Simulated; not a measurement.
## C₂₄H: geometry relaxation (part 1 of 4)

C₂₄H (slab, 25 atoms in the cell), computed with DFT PBE, scalar-relativistic, plane waves, PAW, PAW set soft_1, spin-polarised.

The structure derives from an entry of the Crystallography Open Database. The input holds or restrains some coordinates. Forces given for the steps count only the free coordinates.

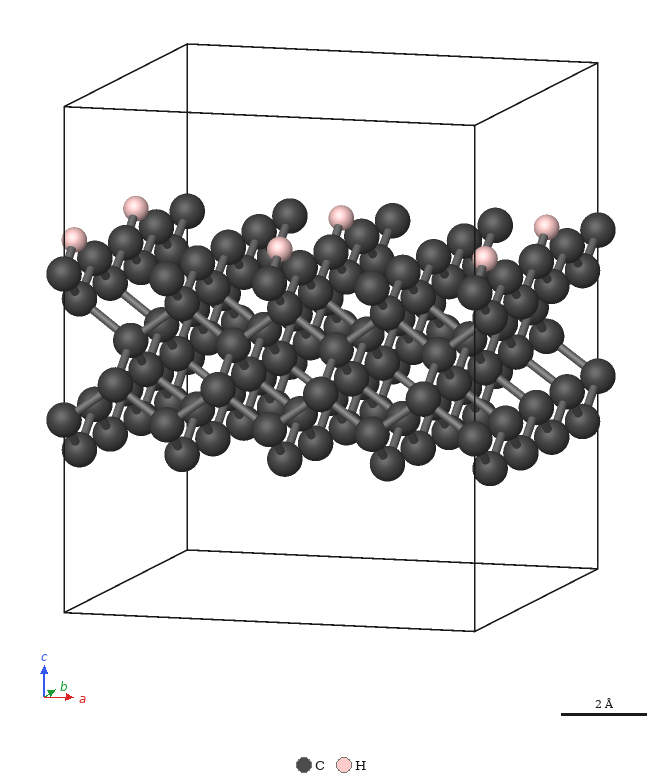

Figure 1. The input geometry (ball-and-stick view of the 2 × 2 repeat of the cell, with the vacuum cut short, seen slightly off an axis). An atom can appear more than once, as a periodic image.

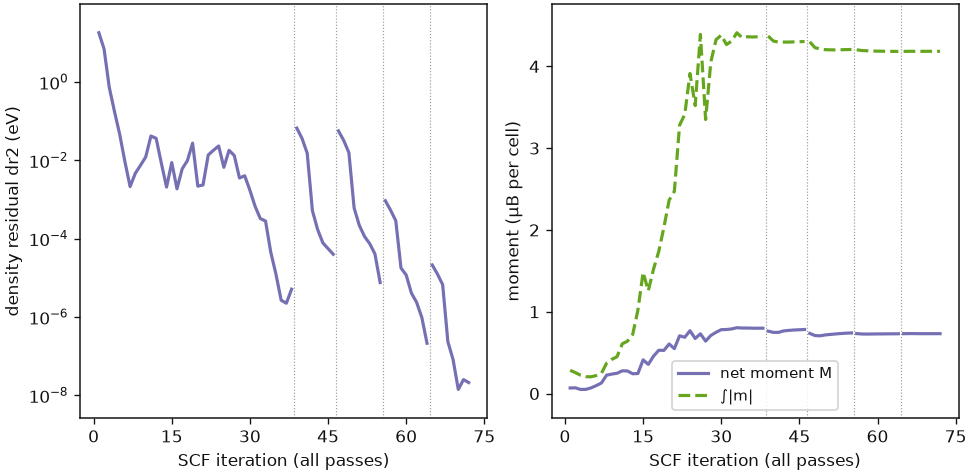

Figure 2. Convergence of the self-consistent field: density residual dr2 and magnetic moment against the SCF iteration. The dotted lines part the SCF passes of the relaxation: geometry steps, rejected trials and re-solves on a re-selected basis. The 5 passes take 8 to 38 iterations each, 72 in all. The net moment goes from 0.1 to 0.7 μB per cell.

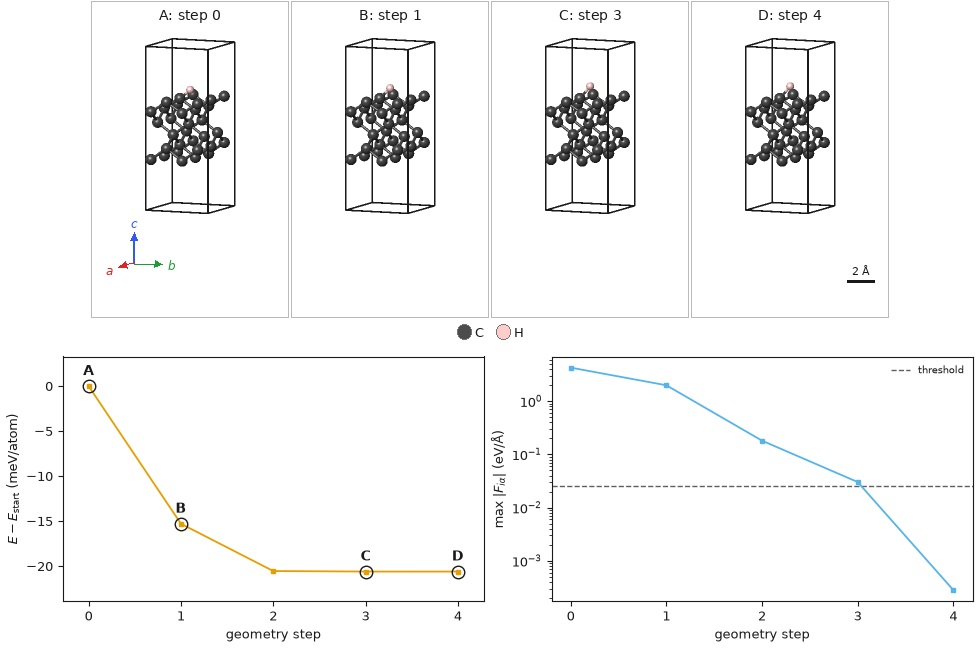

Figure 3. Frames of the restrained relaxation (ball-and-stick view of the cell of the calculation, with the vacuum cut short (origin shifted), seen slightly off an axis) above the curves, on which the letters mark them (the first geometry is step 0 here and step 1 in the log).

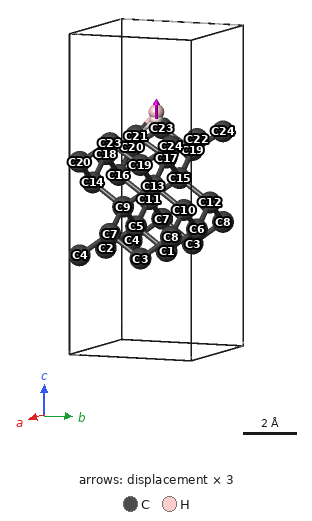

Figure 4. Start (faint) and end (solid) with the displacements as pink arrows, magnified 3 times (ball-and-stick view of the cell of the calculation, with the vacuum cut short (origin shifted), seen slightly off an axis). H25 moves most: 0.26 Å. C stays in place. The lattice vectors keep their values. Among the contacts that change: C21–H25 1.087 → 1.271 Å. Among the angles that change: C18–C21–H25 172.5° → 163.2°, C17–C21–H25 70.9° → 80.2°. After 4 geometry steps the energy has fallen by 20.6 meV per atom. Largest force component: 4.3 eV/Å at the start, 0.00028 eV/Å at the end. (Atoms are counted from 1 in the order of the input.)

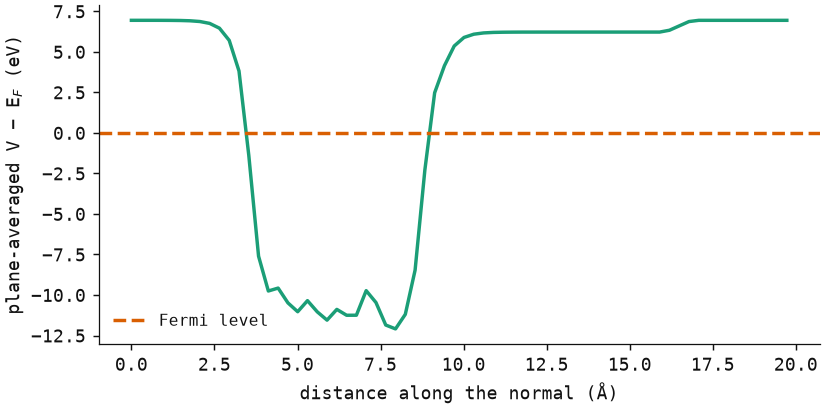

Figure 5. Plane average of the electrostatic potential energy of an electron across the cell, from the Fermi level. The vacuum level lies 6.22 eV above the Fermi level on the upper side and 6.95 eV on the lower.

The input and output of the run follow.

## Input
```yaml
crystal:
  lattice:
    - [5.0509324483, 0.0, 0.0]
    - [0.0, 5.0509324483, 0.0]
    - [0.0, 0.0, 19.8754933569]
  atoms:
    - { symbol: C, position: [0.0, 0.25, 0.2012528659] }
    - { symbol: C, position: [0.0, 0.75, 0.2012528659] }
    - { symbol: C, position: [0.5, 0.25, 0.2012528659] }
    - { symbol: C, position: [0.5, 0.75, 0.2012528659] }
    - { symbol: C, position: [0.0, 0.0, 0.2461768902] }
    - { symbol: C, position: [0.0, 0.5, 0.2461768902] }
    - { symbol: C, position: [0.5, 0.0, 0.2461768902] }
    - { symbol: C, position: [0.5, 0.5, 0.2461768902] }
    - { symbol: C, position: [0.25, 0.0, 0.2911009146] }
    - { symbol: C, position: [0.25, 0.5, 0.2911009146] }
    - { symbol: C, position: [0.75, 0.0, 0.2911009146] }
    - { symbol: C, position: [0.75, 0.5, 0.2911009146] }
    - { symbol: C, position: [0.25, 0.25, 0.3350346564] }
    - { symbol: C, position: [0.25, 0.75, 0.3350346564] }
    - { symbol: C, position: [0.75, 0.25, 0.3350346564] }
    - { symbol: C, position: [0.75, 0.75, 0.3350346564] }
    - { symbol: C, position: [0.0, 0.25, 0.3821901767] }
    - { symbol: C, position: [0.0, 0.75, 0.3821901767] }
    - { symbol: C, position: [0.5, 0.25, 0.3821901767] }
    - { symbol: C, position: [0.5, 0.75, 0.3821901767] }
    - { symbol: C, position: [0.0, 0.0, 0.4213980104] }
    - { symbol: C, position: [0.0, 0.5, 0.4213980104] }
    - { symbol: C, position: [0.5, 0.0, 0.4213980104] }
    - { symbol: C, position: [0.5, 0.5, 0.4213980104] }
    - { symbol: H, position: [0.0, 0.1666666667, 0.4559715611], spin: 1.0 }
basis:
  ecutwfc: 420
kpoints:
  mp_grid: { grid: [5, 5, 1] }
hamiltonian:
  xc: pbe
  pseudopotentials: { kind: paw, paw: { folder: soft_1 } }
scf:
  occupations: { method: gaussian, width: 0.05 }
output:
  forces: true
  eigenvalues: true
  populations: true
magnetization:
  spin_polarized: true
relax:
  adjacent_minimum: "off"
  f_tol: 0.025
  max_steps: 16
  constraints:
    - { sites: [0, 1, 2, 3, 4, 5, 6, 7, 8, 9, 10, 11, 12, 13, 14, 15, 16, 17, 18, 19, 20, 21, 22, 23] }
    - { sites: [24], fix: xy }
efield:
  axis: 3
  dipole_correction: true
  ramp_width: 0.04
```

Command:
```bash
dft run input.yaml --threads 2 --pin off --max-ram 6144MiB --backend cpu --events-out ev --progress --plain --runs-dir out
```

## Log
```
Engine: dft, x86_64-unknown-linux-gnu
Pseudopotentials: kind: paw
Pseudopotential: C, paw, valence charge 4, recommended cutoff 420 eV (normal), [file]
Pseudopotential: H, paw, valence charge 1, recommended cutoff 420 eV (normal), [file]
Functional definition: PBE
  parameter kappa = 0.804
  parameter beta = 0.06672455060314922
  exchange = pbe_x(kappa = kappa, mu = beta*pi^2/3)
  correlation = pbe_c(beta = beta)
Crystal: 25 atoms, lattice volume = 507.062 Å³
Basis set: ecut = 420 eV, 9935 PW (Γ), exchange–correlation on 72×72×270 points (8 copies of the dense FFT grid, shifted against one another)
Bands: 74, of which v1, the nominal top of the filled ones, is band 49 counted from 1 (48 counted from 0)
Symmetry: 2 space group operations
k-points: 9 of 25 (time reversal used)
Non-local potential: C, projectors of the file, l = 0: 2, l = 1: 2, l = 2: 1
Non-local potential: H, projectors of the file, l = 0: 2, l = 1: 1
PAW form: soft (Blöchl's): semilocal exchange-correlation on the pseudo side does not see the compensation charge
PAW one-centre angular grid: C, 110 points (default); XC on 64 Gauss nodes
PAW one-centre angular grid: H, 110 points (default); XC on 64 Gauss nodes
Initial density: superposition of atomic densities (neutral atoms: chi_scale 0, normalization atom)
Starting moments: Σ|m| = 1 μB on 1 of 25 sites
Initial wavefunctions: pseudopotential atomic-orbital guess
Functional: x = pbe(κ = 0.804, μ = 0.2195149727645171), c = pbe(β = 0.06672455060314922)
```

Timing: the PBE relaxation behind this (25 atoms in its input) took 3.7 min on 2 threads of Intel Xeon Platinum 8488C (Sapphire Rapids), with a peak memory of 1.1 GiB. The host was shared, so the time is rough. The program was a development build.
